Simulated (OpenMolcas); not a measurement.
# Ho²⁺ among point charges: CASSCF levels and susceptibility, part 2 of 2

How does a field of 8 point charges split the states of Ho²⁺, and what χT follows?

OpenMolcas 26.06; ANO-RCC-VDZP, DKH2, active space 11 electrons in 7 orbitals (4f), orbitals: highest spin of each parity. Surroundings: 8 point charges of -1 e arranged as a square antiprism (D4d), 2.65 Å from the ion, with a polar angle of 60.7° against the regular 57.3°. Earlier steps stand in the parts before.

## 5. RASSI: spin-orbit coupling between the states

a.inp

```
&RASSI
NrOfJobIphs=2 35 73
1 2 3 4 5 6 7 8 9 10 11 12 13 14 15 16 17 18 19 20 21 22 23 24 25 26 27
28 29 30 31 32 33 34 35
1 2 3 4 5 6 7 8 9 10 11 12 13 14 15 16 17 18 19 20 21 22 23 24 25 26 27
28 29 30 31 32 33 34 35 36 37 38 39 40 41 42 43 44 45 46 47 48 49 50 51
52 53 54 55 56 57 58 59 60 61 62 63 64 65 66 67 68 69 70 71 72 73
IphNames
JOB001
JOB002
EJob
SpinOrbit
DIPRint=1.0
SOCoupling=1000.0
Subsets=2
Property=9
'ANGMOM' 1 'ANGMOM' 2 'ANGMOM' 3 'MLTPL  1' 1 'MLTPL  1' 2 'MLTPL  1' 3
'AMFI' 1 'AMFI' 2 'AMFI' 3
SOProperty=3
'ANGMOM' 1 'ANGMOM' 2 'ANGMOM' 3
```

Output:

```text
SPIN-FREE ENERGIES:
  (Shifted by EMIN (a.u.) =     -12607.4507560771)

 SF State       Relative EMIN(au)   Rel lowest level(eV)    D:o, cm**(-1)      L_eff

     1             0.0000000000        0.0000000000              0.0000         6.0
     2             0.0000000000        0.0000000000              0.0000         6.0
     3             0.0005915757        0.0160975958            129.8359         6.0
     4             0.0005915757        0.0160975958            129.8359         6.0
     5             0.0010968857        0.0298477797            240.7386         6.0
     6             0.0010973719        0.0298610098            240.8453         6.0
     7             0.0013633215        0.0370978688            299.2145         6.0
     8             0.0013633215        0.0370978688            299.2145         6.0
     9             0.0013858820        0.0377117698            304.1659         6.0
    10             0.0014066913        0.0382780215            308.7331         6.0
    11             0.0014066913        0.0382780215            308.7331         6.0
    12             0.0014312337        0.0389458528            314.1195         6.0
    13             0.0014312337        0.0389458528            314.1195         6.0
    36             0.0758950903        2.0652106171          16657.0470         5.0
    37             0.0759020544        2.0654001196          16658.5754         5.0
    38             0.0759020544        2.0654001196          16658.5754         5.0
    39             0.0759234517        2.0659823681          16663.2716         5.0
    40             0.0759234517        2.0659823681          16663.2716         5.0
    41             0.0759753196        2.0673937658          16674.6553         5.0
    42             0.0759753196        2.0673937658          16674.6553         5.0
    43             0.0761216831        2.0713765218          16706.7783         5.0
    44             0.0761239879        2.0714392361          16707.2842         5.0
    45             0.0764302764        2.0797737723          16774.5067         5.0
    46             0.0764302764        2.0797737723          16774.5067         5.0
    14             0.0767751617        2.0891585783          16850.2003         3.0
    15             0.0770236964        2.0959215531          16904.7474         3.0
    16             0.0770236964        2.0959215531          16904.7474         3.0
    17             0.0776675219        2.1134409384          17046.0507         0.0
    18             0.0777781981        2.1164525895          17070.3414         3.0
    19             0.0777781981        2.1164525895          17070.3414         3.0
    20             0.0784651613        2.1351458113          17221.1124         3.0
    21             0.0784651613        2.1351458113          17221.1124         3.0
    47             0.1004193470        2.7325496365          22039.4992         4.0
    48             0.1004846368        2.7343262630          22053.8286         4.0
    49             0.1004846368        2.7343262630          22053.8286         4.0
    50             0.1007246912        2.7408584764          22106.5145         4.0
    51             0.1007246912        2.7408584764          22106.5145         4.0
    52             0.1012509359        2.7551783233          22222.0118         4.0
    53             0.1012509359        2.7551783233          22222.0118         4.0
    54             0.1021355299        2.7792493544          22416.1578         4.0
Eigenvalues of complex Hamiltonian:
   -----------------------------------
  (Shifted by EMIN (a.u.) =     -12607.4507560771)

 SO State       Relative EMIN(au)   Rel lowest level(eV)    D:o, cm**(-1)     J-value

     1            -0.0307522839        0.0000000000              0.0000         2.3
     2            -0.0307522839        0.0000000000              0.0000         2.3
     3            -0.0302496351        0.0136777721            110.3187         4.2
     4            -0.0302496351        0.0136777721            110.3187         4.2
     5            -0.0298088097        0.0256732420            207.0687         5.3
     6            -0.0298088097        0.0256732420            207.0687         5.3
     7            -0.0295000926        0.0340738629            274.8242         6.1
     8            -0.0295000926        0.0340738629            274.8242         6.1
     9            -0.0293277223        0.0387642978            312.6551         6.7
    10            -0.0293277223        0.0387642978            312.6551         6.7
    11            -0.0292589467        0.0406357777            327.7497         7.1
    12            -0.0292589467        0.0406357777            327.7497         7.1
    13            -0.0292538797        0.0407736561            328.8617         7.5
    14            -0.0292538797        0.0407736561            328.8617         7.5
    15            -0.0292478533        0.0409376428            330.1844         7.4
    16            -0.0292478533        0.0409376428            330.1844         7.4
    17            -0.0054739253        0.6878591814           5547.9585         2.1
    18            -0.0054739253        0.6878591814           5547.9585         2.1
    19            -0.0049578904        0.7019012050           5661.2150         3.8
    20            -0.0049578904        0.7019012050           5661.2150         3.8
    21            -0.0045747493        0.7123270058           5745.3048         4.9
    22            -0.0045747493        0.7123270058           5745.3048         4.9
    23            -0.0043278157        0.7190464115           5799.5004         5.6
    24            -0.0043278157        0.7190464115           5799.5004         5.6
    25            -0.0041957157        0.7226410367           5828.4930         6.0
    26            -0.0041957157        0.7226410367           5828.4930         6.0
    27            -0.0041388804        0.7241876036           5840.9669         6.3
    28            -0.0041388804        0.7241876036           5840.9669         6.3
    29            -0.0041207044        0.7246821962           5844.9561         6.5
    30            -0.0041207044        0.7246821962           5844.9561         6.5
    31             0.0109274615        1.1341636528           9147.6468         1.9
    32             0.0109274615        1.1341636528           9147.6468         1.9
    33             0.0113906807        1.1467684886           9249.3116         3.5
    34             0.0113906807        1.1467684886           9249.3116         3.5
    35             0.0116999057        1.1551829298           9317.1787         4.4
    36             0.0116999057        1.1551829298           9317.1787         4.4
    37             0.0118841082        1.1601953359           9357.6065         5.0
    38             0.0118841082        1.1601953359           9357.6065         5.0
    39             0.0119738655        1.1626377552           9377.3059         5.3
    40             0.0119738655        1.1626377552           9377.3059         5.3
    41             0.0120078508        1.1635625413           9384.7648         5.5
Weights of the five most important spin-orbit-free states for each spin-orbit state.

 SO State  Total energy (au)           Spin-free states, spin, and weights
 -------------------------------------------------------------------------------------------------------
    1        -0.030752       2 1.5  0.4899    1 1.5  0.4899   56 0.5  0.0101   57 0.5  0.0101   84 0.5  0.0001
    2        -0.030752       2 1.5  0.4899    1 1.5  0.4899   56 0.5  0.0101   57 0.5  0.0101   84 0.5  0.0001
    3        -0.030250       4 1.5  0.3885    3 1.5  0.3885    1 1.5  0.1015    2 1.5  0.1015   59 0.5  0.0092
    4        -0.030250       4 1.5  0.3885    3 1.5  0.3885    1 1.5  0.1015    2 1.5  0.1015   59 0.5  0.0092
    5        -0.029809       5 1.5  0.3032    6 1.5  0.3032    4 1.5  0.1720    3 1.5  0.1720    2 1.5  0.0148
    6        -0.029809       5 1.5  0.3032    6 1.5  0.3032    4 1.5  0.1720    3 1.5  0.1720    2 1.5  0.0148
    7        -0.029500       8 1.5  0.2335    7 1.5  0.2335    5 1.5  0.2155    6 1.5  0.2151    3 1.5  0.0402
    8        -0.029500       8 1.5  0.2335    7 1.5  0.2335    5 1.5  0.2155    6 1.5  0.2151    3 1.5  0.0402
    9        -0.029328       8 1.5  0.2375    7 1.5  0.2375   12 1.5  0.1762   13 1.5  0.1762    6 1.5  0.0723
   10        -0.029328       8 1.5  0.2375    7 1.5  0.2375   12 1.5  0.1762   13 1.5  0.1762    6 1.5  0.0723
   11        -0.029259      12 1.5  0.2426   13 1.5  0.2426   10 1.5  0.1289   11 1.5  0.1289    7 1.5  0.1079
   12        -0.029259      12 1.5  0.2426   13 1.5  0.2426   10 1.5  0.1289   11 1.5  0.1289    7 1.5  0.1079
```

Time for these steps: 35 s (1 thread of Arm Neoverse V1, shared host).

Spin-free states:

```csv
state,degeneracy,E (cm-1),free-ion L (%)
quartet,2,0,I (100)
quartet,2,130,I (100)
quartet,2,241,I (100)
quartet,2,299,I (100)
quartet,1,304,I (100)
quartet,2,309,I (100)
quartet,2,314,I (100)
doublet,1,16657,H (100)
doublet,2,16659,H (100)
doublet,2,16663,H (100)
doublet,2,16675,H (100)
doublet,1,16707,H (100)
doublet,1,16707,H (100)
doublet,2,16775,H (100)
quartet,1,16850,F (100)
quartet,2,16905,F (100)
quartet,1,17046,S (100)
quartet,2,17070,F (100)
quartet,2,17221,F (100)
doublet,1,22039,G (100)
doublet,2,22054,G (100)
doublet,2,22107,G (100)
doublet,2,22222,G (100)
doublet,1,22416,G (100)
```

With spin-orbit coupling:

```tsv
E (cm-1)	Degeneracy	2S+1	J	abs mJ (%)	g
0.0	2	4	7.50	15/2 (100)	0.00 0.00 17.97
110.3	2	4	7.50	13/2 (100)	0.00 0.00 15.56
207.1	2	4	7.50	11/2 (100)	0.00 0.00 13.15
274.8	2	4	7.50	9/2 (100)	0.01 0.01 10.76
312.7	2	4	7.50	7/2 (100)	0.01 0.01 8.37
327.7	2	4	7.50	5/2 (100)	0.00 0.00 5.99
328.9	2	4	7.50	1/2 (100)	1.20 9.58 9.58
330.2	2	4	7.50	3/2 (100)	0.00 0.00 3.60
5548	2	4	6.50	13/2 (100)	0.00 0.00 14.40
5661	2	4	6.50	11/2 (100)	0.00 0.00 12.16
5745	2	4	6.50	9/2 (100)	0.00 0.00 9.93
5800	2	4	6.50	7/2 (100)	0.00 0.00 7.72
5828	2	4	6.50	5/2 (100)	0.00 0.00 5.52
5841	2	4	6.50	3/2 (100)	0.00 0.00 3.32
5845	2	4	6.50	1/2 (100)	1.11 7.75 7.75
9148	2	4	5.50	11/2 (100)	0.00 0.00 10.77
9249	2	4	5.50	9/2 (100)	0.00 0.00 8.80
9317	2	4	5.50	7/2 (100)	0.00 0.00 6.83
9358	2	4	5.50	5/2 (100)	0.00 0.00 4.89
9377	2	4	5.50	3/2 (100)	0.00 0.00 2.94
9385	2	4	5.50	1/2 (100)	0.98 5.86 5.86
11666	2	4	4.50	9/2 (100)	0.00 0.00 6.94
11772	2	4	4.50	7/2 (100)	0.00 0.00 5.42
11844	2	4	4.50	5/2 (100)	0.00 0.00 3.86
```

The table of states holds 24 of 62 computed; the rest, higher up, is left out. Principal g values are given for doublets only; a zero marks a field direction without first-order Zeeman splitting.

Powder χT (cm³ K/mol): 10.12 at 2 K, 10.18 at 5 K, 10.26 at 10 K, 10.43 at 20 K, 10.84 at 50 K, 11.15 at 100 K, 11.29 at 150 K, 11.36 at 200 K, 11.39 at 250 K, 11.41 at 300 K.

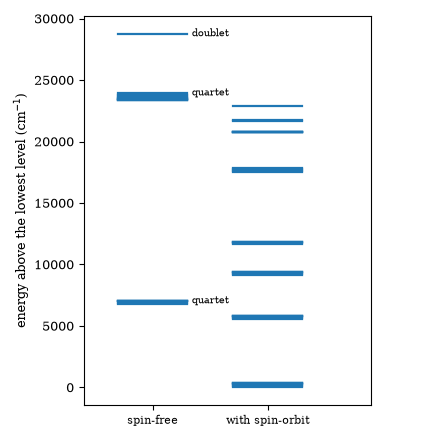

The states in the field without (left) and with (right) spin-orbit coupling.

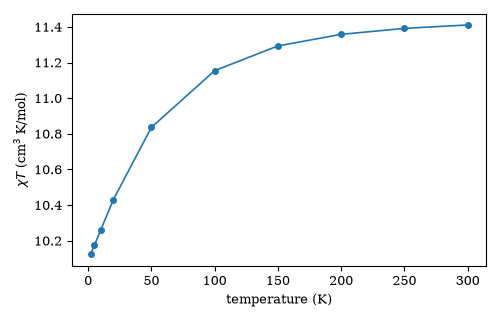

χT against temperature.

Stevens parameters of the J = 15/2 multiplet, 330 cm⁻¹ wide (cm⁻¹): B20 = -1.985e+00, B40 = -2.150e-03, B60 = 7.934e-06.

## 6. Results

What follows sums up all 2 parts.

| quantity | value |
| --- | --- |
| method | CASSCF |
| spin-free ground state | quartet, 2-fold in its orbital part |
| first state of the same spin within the active space | quartet at 130 cm⁻¹ |
| lowest level | 2-fold, g = 0.00, 0.00, 17.97 |
| next level | 110.3 cm⁻¹ |
| χT at 300 K | 11.41 cm³ K/mol |
| effective moment at 300 K | 9.55 μB |

In words: The spin-free ground state (quartet) comes to 100 % from free-ion I terms and keeps the highest spin of the shell. The doublets rest on orbitals optimised for another spin in at least one step, which raises them against the optimised states. Not all states of the active space went into the spin-orbit step. High states of lower spin are left out of the spin-orbit mixing, and CASSCF puts spin-flip levels too high. This is an electrostatic model: the charges have no orbitals.
